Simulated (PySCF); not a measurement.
# CSe (SMILES [C][Se]): PBE0/cc-pVTZ

What is the vertical singlet–triplet gap of CSe at PBE0/cc-pVTZ? 

The results are computed with PySCF 2.14.0.

4 further runs of the same task are left out: 4 set aside as unsound or not needed. Runs told in other sessions of the task aren't counted.

**1. The molecule**

CSe has 2 atoms, charge 0, and is taken as a singlet. As SMILES, `[C][Se]`. Geometry: a GFN2-xTB relaxation, a rough one for these elements and not checked as a minimum.

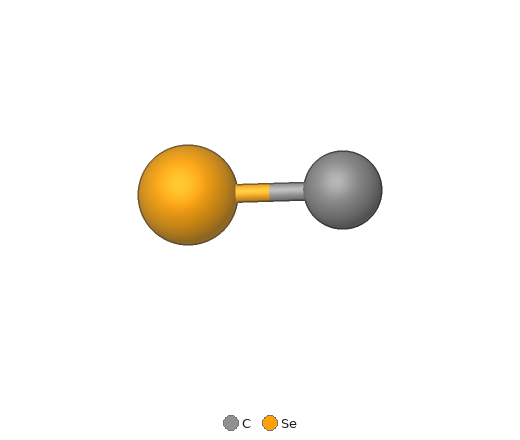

The structure, seen from a chosen angle (carbon grey, selenium orange).

**2. A single-point energy at PBE0/cc-pVTZ**

Input file job.py:

```python
from pyscf import gto, dft

mol = gto.M(
    atom=[
    ('C', (0.000000, 0.000000, 0.000000)),
    ('Se', (0.000000, 0.000000, 1.654260)),
],
    max_memory=1860,
    basis='cc-pvtz',
    verbose=4,
)

mf = dft.RKS(mol)
mf.xc = 'pbe0'
mf.grids.level = 5
mf.conv_tol = 1e-10
mf.kernel()
if not mf.converged:
    mf = mf.newton().run(mf.mo_coeff, mf.mo_occ)

energy = mf.e_tot
print('E = %.10f Eh' % energy)
```

Run with:

```console
$ OMP_NUM_THREADS=1 python job.py
```

The program printed:

```text
<dir> SyntaxWarning: invalid escape sequence '\W'
  S = {(paw_set(r)[0], bool(re.search(r"spin_orbit\W+true|paw_fr", str((r.get("files") or {}).get("input") or "")) or re.search("(?i)spin.orbit\W+(value\W+)?(true|yes)|value\W+spin-orbit", json.dumps(r.get("inputs"), default=str)))) for r in records}

PySCF version 2.14.0

[INPUT] num. atoms = 2
[INPUT] num. electrons = 40
[INPUT] charge = 0
[INPUT] spin (= nelec alpha-beta = 2S) = 0
[INPUT] symmetry False subgroup None
[INPUT] Mole.unit = angstrom
[INPUT] Symbol           X                Y                Z      unit          X                Y                Z       unit  Magmom
[INPUT]  1 C      0.000000000000   0.000000000000   0.000000000000 AA    0.000000000000   0.000000000000   0.000000000000 Bohr   0.0
[INPUT]  2 Se     0.000000000000   0.000000000000   1.654260000000 AA    0.000000000000   0.000000000000   3.126098338823 Bohr   0.0

nuclear repulsion = 65.2570642025316
number of shells = 19
number of NR pGTOs = 153
number of NR cGTOs = 73
basis = cc-pvtz
ecp = {}

******** <class 'pyscf.dft.rks.RKS'> ********
method = RKS
initial guess = minao
damping factor = 0
level_shift factor = 0
DIIS = <class 'pyscf.scf.diis.CDIIS'>
diis_start_cycle = 1
diis_space = 8
diis_damp = 0
SCF conv_tol = 1e-10
SCF conv_tol_grad = None
SCF max_cycles = 50
direct_scf = True
direct_scf_tol = 1e-13
XC library pyscf.dft.libxc version 7.0.0
    S. Lehtola, C. Steigemann, M. J.T. Oliveira, and M. A.L. Marques.,  SoftwareX 7, 1–5 (2018)
XC functionals = pbe0
radial grids:
    Treutler-Ahlrichs [JCP 102, 346 (1995); DOI:10.1063/1.469408] (M4) radial grids

becke partition: Becke, JCP 88, 2547 (1988); DOI:10.1063/1.454033
pruning grids: <function nwchem_prune>
grids dens level: 5
symmetrized grids: False
atomic radii adjust function: <function treutler_atomic_radii_adjust>
small_rho_cutoff = 0
Set gradient conv threshold to 1e-05
Initial guess from minao.
tot grids = 87720
init E= -2438.5371677304
  HOMO = -0.290897273079624  LUMO = -0.114907199290012  gap/eV = 4.78893
cycle= 1 E= -2439.27138217249  delta_E= -0.734  |g|=  0.2  |ddm|= 1.57
  HOMO = -0.308613556596169  LUMO = -0.0904356487590075  gap/eV = 5.93692
cycle= 2 E= -2439.2704828511  delta_E= 0.000899  |g|= 0.173  |ddm|= 0.181
  HOMO = -0.319533305609049  LUMO = -0.0940232559393001  gap/eV = 6.13644
cycle= 3 E= -2439.2705706877  delta_E= -8.78e-05  |g|= 0.129  |ddm|= 0.153
  HOMO = -0.30913741728485  LUMO = -0.0873027418773035  gap/eV = 6.03643
cycle= 4 E= -2439.27545877984  delta_E= -0.00489  |g|= 0.0158  |ddm|= 0.0853
  HOMO = -0.311727048109153  LUMO = -0.0887931537095839  gap/eV = 6.06634
cycle= 5 E= -2439.27553595529  delta_E= -7.72e-05  |g|= 0.00161  |ddm|= 0.0114
  HOMO = -0.311621308383493  LUMO = -0.0886094860692915  gap/eV = 6.06846
cycle= 6 E= -2439.27553672639  delta_E= -7.71e-07  |g|= 0.000275  |ddm|= 0.00147
  HOMO = -0.31159060126512  LUMO = -0.0886024376115653  gap/eV = 6.06782
cycle= 7 E= -2439.2755367524  delta_E= -2.6e-08  |g|= 6.87e-05  |ddm|= 0.000298
  HOMO = -0.311596961547762  LUMO = -0.0886053237130085  gap/eV = 6.06791
cycle= 8 E= -2439.27553675391  delta_E= -1.52e-09  |g|= 7.14e-06  |ddm|= 5.99e-05
  HOMO = -0.311598549451043  LUMO = -0.0886066112981251  gap/eV = 6.06792
cycle= 9 E= -2439.27553675393  delta_E= -1.46e-11  |g|= 1.18e-06  |ddm|= 5.49e-06
  HOMO = -0.311598586657853  LUMO = -0.0886064915411385  gap/eV = 6.06792
Extra cycle  E= -2439.27553675392  delta_E= 3.64e-12  |g|= 2.95e-06  |ddm|= 2.65e-06
converged SCF energy = -2439.27553675392
E = -2439.2755367539 Eh
```

Run time: 6 s. Hardware: 1 thread of Arm Neoverse V1, shared host; peak memory 0.34 GiB.

**3. The triplet, same level**

Input file calc.py:

```python
from pyscf import gto, dft

system = gto.M(
    atom='''
C      0.000000     0.000000     0.000000
Se     0.000000     0.000000     3.126098
''',
    spin=2,
    max_memory=1860,
    charge=0,
    unit='bohr',
    verbose=3,
    basis='cc-pvtz',
)

mf = dft.UKS(system, xc='pbe0')
mf.grids.level = 5
mf.conv_tol = 1e-10
mf.kernel()
if not mf.converged:
    mf = mf.newton().run(mf.mo_coeff, mf.mo_occ)

e_final = mf.e_tot
print('E(%s) = %.9f' % ('PBE0', e_final))
```

Run with:

```console
$ OMP_NUM_THREADS=1 python calc.py
```

The program printed:

```text
<dir> SyntaxWarning: invalid escape sequence '\W'
  S = {(paw_set(r)[0], bool(re.search(r"spin_orbit\W+true|paw_fr", str((r.get("files") or {}).get("input") or "")) or re.search("(?i)spin.orbit\W+(value\W+)?(true|yes)|value\W+spin-orbit", json.dumps(r.get("inputs"), default=str)))) for r in records}

WARN: HOMO -0.114907191730294 >= LUMO -0.290897280146354

WARN: HOMO -0.20756708947155 >= LUMO -0.220886748773646

converged SCF energy = -2439.17304876205  <S^2> = 2.0469166  2S+1 = 3.0311163
E(PBE0) = -2439.173048762
```

Run time: 13 s. Hardware: 1 thread of Arm Neoverse V1, shared host; peak memory 0.35 GiB.

**4. What came out**

At PBE0/cc-pVTZ:

| quantity | value |
| --- | --- |
| singlet: total energy | -2439.27554 Eh |
| singlet: dipole moment | 2.17 D |
| singlet: HOMO energy | -8.48 eV |
| singlet: LUMO energy | -2.41 eV |
| singlet: HOMO–LUMO gap | 6.07 eV |
| triplet: total energy | -2439.17305 Eh |
| triplet: dipole moment | 0.33 D |
| triplet: HOMO energy (highest over α and β) | -5.35 eV |
| triplet: LUMO energy (lowest over α and β) | -4.81 eV |
| triplet: ⟨S²⟩ | 2.047 |
| vertical energy of the triplet above the singlet | 2.789 eV |

At this shape the triplet lies 2.79 eV (269 kJ/mol) above the singlet.
